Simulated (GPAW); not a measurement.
## Energy-loss spectra of Bi at finite momentum

Wanted: the plasmon energy of Bi and how it moves with q. The cell comes from an older database entry, whose edges can differ from later determinations, mostly by under a per cent.

Program: GPAW 26.7.0. Level of theory: DFT, PBE, plane-wave PAW (GPAW data sets), scalar-relativistic, RPA, finite momentum transfer. Results are calculated unless marked as measured.

The database entry behind the starting cell lists a temperature near 78 K, so it need not match the best structure at ambient conditions.

## 1. The structure

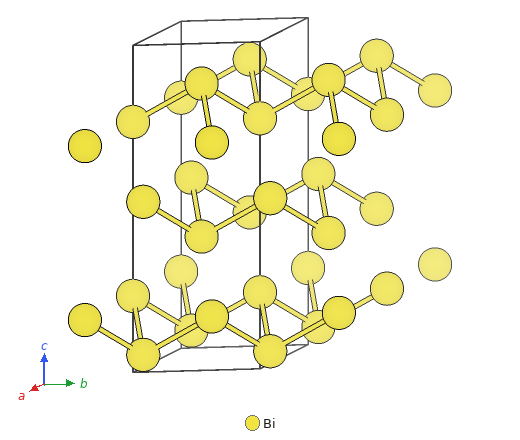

Start, viewed slightly off an axis; bismuth yellow. 2×2×1 cells are drawn. This picture shows the conventional cell, with its axes. Bonds to atoms that aren't drawn are left out. Some periodic images of atoms are drawn too.

Structure file:

```cif
data_structure
_symmetry_space_group_name_H-M 'P 1'
_symmetry_Int_Tables_number 1
_cell_length_a 4.7290
_cell_length_b 4.7290
_cell_length_c 4.7290
_cell_angle_alpha 57.304
_cell_angle_beta 57.304
_cell_angle_gamma 57.304
_cell_volume 70.14
loop_
_atom_site_label
_atom_site_type_symbol
_atom_site_fract_x
_atom_site_fract_y
_atom_site_fract_z
_atom_site_occupancy
Bi1 Bi 0.76600 0.76600 0.76600 1
Bi2 Bi 0.23400 0.23400 0.23400 1
```

## 2. Ground state

First the ground state: is it a metal or has it a gap?

This step: DFT, PBE, plane-wave PAW (GPAW data sets), scalar-relativistic, ground state (GPAW 26.7.0).

The input, gs.py:

```python
from ase import Atoms
from ase.dft.bandgap import bandgap
from gpaw import GPAW, PW, FermiDirac

atoms = Atoms(['Bi', 'Bi'],
              cell=[[2.267500000000, 1.309141735400, 3.938000000000],
                    [-2.267500000000, 1.309141735400, 3.938000000000],
                    [0.000000000000, -2.618283470800, 3.938000000000]],
              scaled_positions=[[0.766000000000, 0.766000000000, 0.766000000000],
                                [0.234000000000, 0.234000000000, 0.234000000000]],
              pbc=[True, True, True])
atoms.calc = GPAW(mode=PW(500), xc='PBE', kpts={'size': (6, 6, 6), 'gamma': True},
                  occupations=FermiDirac(0.05), maxiter=150, txt='gs.txt')
print('energy (eV)', atoms.get_potential_energy())
print('Fermi level (eV)', atoms.calc.get_fermi_level())
print('valence electrons', atoms.calc.get_number_of_electrons())
print('gap (eV)', bandgap(atoms.calc, output=None)[0])
print('direct gap (eV)', bandgap(atoms.calc, direct=True, output=None)[0])
atoms.calc.write('gs.gpw')
```

Command:

```bash
$ OMP_NUM_THREADS=1 python gs.py
```

Numbers of over 12 decimals in the logs are rounded to 6 here.

Log:

```text
__  _  _
 | _ |_)|_||  |
 |__||  | ||/\| - 26.7.0

Versions:
  Python: 3.12.14
  ASE:    3.29.0
  Numpy:  2.5.5
  Scipy:  1.18.1
  Libxc:  7.0.0

Input parameters:
  mode=PW(ecut=500.0),
  kpts=MonkhorstPack(size=(6, 6, 6), gamma=True),
  maxiter=150,
  occupations=Occupations(name='fermi-dirac', width=0.05, fixmagmom=False),
  xc=XC(name='PBE')

Diagonalizing LCAO Hamiltonian
Converting LCAO to pw mode

       Bi

[...]
| band index |      eig [eV] | occ [0-2] |
|          0 |       -16.999 |     2.000 |
|        ... |               |           |
|          7 |       -16.654 |     2.000 |
|          8 |       -16.530 |     2.000 |
[...]
|         16 |         9.092 |     0.000 |
|         17 |         9.092 |     0.000 |

No gap
No difference between direct/indirect transitions

--- standard output ---
energy (eV) -9.360453
Fermi level (eV) 6.066714
valence electrons 30.0
gap (eV) 0.0
direct gap (eV) 0.0
[key lines of the parts left out:]
Converged in 9 steps
Free energy:      -9.362230
dipole moment: (-0.000000, 0.000000, 0.000006)  # |e|*Ang
```

The job ended after 17 s (1 thread of Intel Xeon at 2.70GHz, shared host; peak memory 0.16 GiB).

Read-outs, printed or worked out from the files:

| Item | Value |
| --- | --- |
| energy | -9.360 eV |
| Fermi energy | 6.067 eV |
| electrons | 30 |

There are states at the Fermi level within the smearing, so the occupations stay smeared.

## 3. Bands for the response

The response needs many more empty bands than the density does.

This step: DFT, PBE, plane-wave PAW (GPAW data sets), scalar-relativistic, bands at fixed density (GPAW 26.7.0).

The input, nscf.py:

```python
from ase.dft.bandgap import bandgap
from gpaw import GPAW, FermiDirac

calc = GPAW('gs.gpw').fixed_density(kpts={'size': (12, 12, 12), 'gamma': True}, nbands=73, convergence={'bands': 67},
                                    occupations=FermiDirac(0.05), txt='nscf.txt')
print('gap (eV)', bandgap(calc, output=None)[0])
print('direct gap (eV)', bandgap(calc, direct=True, output=None)[0])
print('top band over the Fermi level (eV)', min(calc.get_eigenvalues(kpt=k)[66] for k in range(len(calc.get_ibz_k_points()))) - calc.get_fermi_level())
calc.write('full.gpw', mode='all')
```

Command:

```bash
$ OMP_NUM_THREADS=1 python nscf.py
```

Log:

```text
Diagonalizing LCAO Hamiltonian
Converting LCAO to pw mode
convergence criteria:
- Maximum integral of absolute [eigenst]ate change: 4e-08 eV^2 / valence electron
maximum number of iterations: 150

SCF iterations
|iter     |      energy | eigst |  dens |
|iter:   1||             | +3.77 |       |
|iter:   2||             | +2.55 |       |
|iter:   3||             | +1.43 |       |
[...]
|iter:  18||             | -7.04 |       |
|iter:  19||             | -7.39 |       |
|iter:  20||             | -7.71c|       |
SCF steps: 20
  __  _  _
 | _ |_)|_||  |
 |__||  | ||/\| - 26.7.0

Versions:
  Python: 3.12.14
  ASE:    3.29.0
  Numpy:  2.5.5
  Scipy:  1.18.1
  Libxc:  7.0.0

Input parameters:
  mode=PW(ecut=500.0),
  convergence={'bands': 67},
  gpts=array([25, 25, 25]),
  kpts=MonkhorstPack(size=(12, 12, 12), gamma=True),
  maxiter=150,
  nbands=73,
  occupations=Occupations(name='fermi-dirac', width=0.05, fixmagmom=False),
  parallel={},
  xc=XC(name='PBE')

--- standard output ---
gap (eV) 0.0
direct gap (eV) 0.0
top band over the Fermi level (eV) 37.123710
```

Elapsed: 11 min, on 1 thread; peak memory 0.61 GiB.

## 4. Loss at finite momentum

The inverse dielectric function at finite momentum is what electrons and inelastic X-rays measure.

This step: DFT, PBE, plane-wave PAW (GPAW data sets), scalar-relativistic, RPA, finite momentum transfer (GPAW 26.7.0).

The input, eels.py:

```python
import numpy as np
from gpaw.response.df import DielectricFunction

df = DielectricFunction('full.gpw', frequencies={'type': 'nonlinear', 'domega0': 0.03, 'omega2': 8},
                        ecut=50,
                        eta=0.15,
                        nbands=67,
                        txt='df.txt')
for i, q_c in enumerate([[0.0833333333, 0.0000000000, 0.0000000000], [0.1666666667, 0.0000000000, 0.0000000000], [0.2500000000, 0.0000000000, 0.0000000000], [0.3333333333, 0.0000000000, 0.0000000000], [0.4166666667, 0.0000000000, 0.0000000000]]):
    df.get_eels_spectrum(xc='RPA', q_c=np.array(q_c), filename=f'eels_{i}.csv')
```

Command:

```bash
$ OMP_NUM_THREADS=1 python eels.py
```

Log:

```text
Using integrator: PointIntegrator
NonLinearFrequencyDescriptor(from 0.000 to 65.973 eV, 499 points)
Nonperiodic BCs:  [False False False]
Using integrator: PointIntegrator
NonLinearFrequencyDescriptor(from 0.000 to 65.973 eV, 499 points)
Nonperiodic BCs:  [False False False]
Using integrator: PointIntegrator

Calculating chi0 body with:
    Ground state adapter containing:
    Number of spins: 1
    Number of kpoints: 1728
    Number of irreducible kpoints: 189
    Number of completely occupied states: 13
    Number of partially occupied states: 17

    Linear response parametrization:
    q_c: [0.0833333333, 0.0, 0.0]
    Number of frequency points: 499
    Planewave cutoff: 50.0
    Number of bands: 67
    Number of planewaves: 59
    Broadening (eta): 0.15

Integrating chi0 body.

Symmetries of q_c:
    Direct symmetries (Uq -> q): 2
    Indirect symmetries (TUq -> q): 0
In total 2 allowed symmetries.

936 groups of equivalent kpoints. 45.833333% reduction.

Integral kind: spectral function
```

The job ended after 17 min (1 thread; peak memory 0.35 GiB).

Read-outs, printed or worked out from the files:

| Item | Value |
| --- | --- |
| centre of weight of the strongest loss peak in the window | 14.21 eV |

The momentum lies along (0.82, 0.47, 0.32); sum at mesh points, not converged in k. The loss function −Im 1/ε(q,E) by energy loss; read off at these points:

| energy loss (eV) | q = 0.14 Å⁻¹ | q = 0.28 Å⁻¹ | q = 0.42 Å⁻¹ | q = 0.56 Å⁻¹ | q = 0.70 Å⁻¹ |
| --- | --- | --- | --- | --- | --- |
| 0.00 | 0 | 0 | 0 | 0 | 0 |
| 2.50 | 0.0217 | 0.0194 | 0.0236 | 0.0234 | 0.0220 |
| 5.00 | 0.193 | 0.127 | 0.0773 | 0.0809 | 0.0984 |
| 7.50 | 0.246 | 0.337 | 0.456 | 0.485 | 0.375 |
| 10.00 | 0.600 | 0.598 | 0.526 | 0.455 | 0.484 |
| 12.50 | 1.77 | 1.63 | 1.32 | 1.06 | 0.815 |
| 13.69 | 2.55 | 2.14 | 1.86 | 1.45 | 1.07 |
| 14.31 | 2.44 | 2.33 | 1.95 | 1.62 | 1.24 |
| 14.40 | 2.42 | 2.32 | 1.96 | 1.61 | 1.24 |
| 15.00 | 2.01 | 1.94 | 1.85 | 1.57 | 1.32 |
| 16.85 | 1.56 | 1.66 | 1.79 | 1.80 | 1.65 |
| 17.50 | 1.28 | 1.36 | 1.52 | 1.63 | 1.74 |
| 20.00 | 0.300 | 0.364 | 0.441 | 0.559 | 0.744 |
| 22.50 | 0.104 | 0.112 | 0.132 | 0.162 | 0.214 |
| 25.00 | 0.312 | 0.315 | 0.318 | 0.329 | 0.348 |
| 27.50 | 0.353 | 0.351 | 0.348 | 0.349 | 0.362 |
| 28.18 | 0.382 | 0.380 | 0.382 | 0.394 | 0.410 |
| 30.00 | 0.166 | 0.173 | 0.186 | 0.196 | 0.204 |
| 32.50 | 0.187 | 0.191 | 0.198 | 0.204 | 0.209 |
| 35.00 | 0.186 | 0.187 | 0.186 | 0.186 | 0.187 |

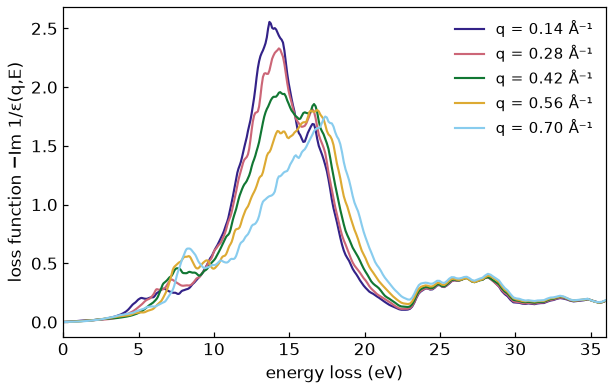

Loss function −Im 1/ε(q,E) against energy loss.

The loss function −Im 1/ε(q,E) (q = 0.14 Å⁻¹) has its highest peak at 13.7 eV.

## 5. Results

```
centre of weight of the strongest loss peak in the window (loss at finite momentum, q = 0.14 per Å) : 14.2 eV
```

At q = 0.14 Å⁻¹ the loss function has distinct maxima near 13.7 eV, 16.6 eV and 28.1 eV. Loss at finite momentum: the centre of weight of the main loss peak, taken over the points above half height, moves from 14.2 eV at q = 0.14 Å⁻¹ to 16.6 eV at 0.70 Å⁻¹. Heights and fine structure depend on the k-mesh and the broadening typed. Spin-orbit coupling is left out although heavy atoms are present. The window ends at 36 eV, and stronger loss can lie above it. 

[Machine, clock and banner lines and Python warnings are left out of the logs.]

[Logs are printed without paths, hosts, clocks, repeated set-up lines and the standing remarks that a program may print on its own settings, such as how far it seeks lower states.]

[Hosts, paths, dates, database ids (printed as entryN), source tags and the programs' standing remarks are cut or masked in the printed files.]
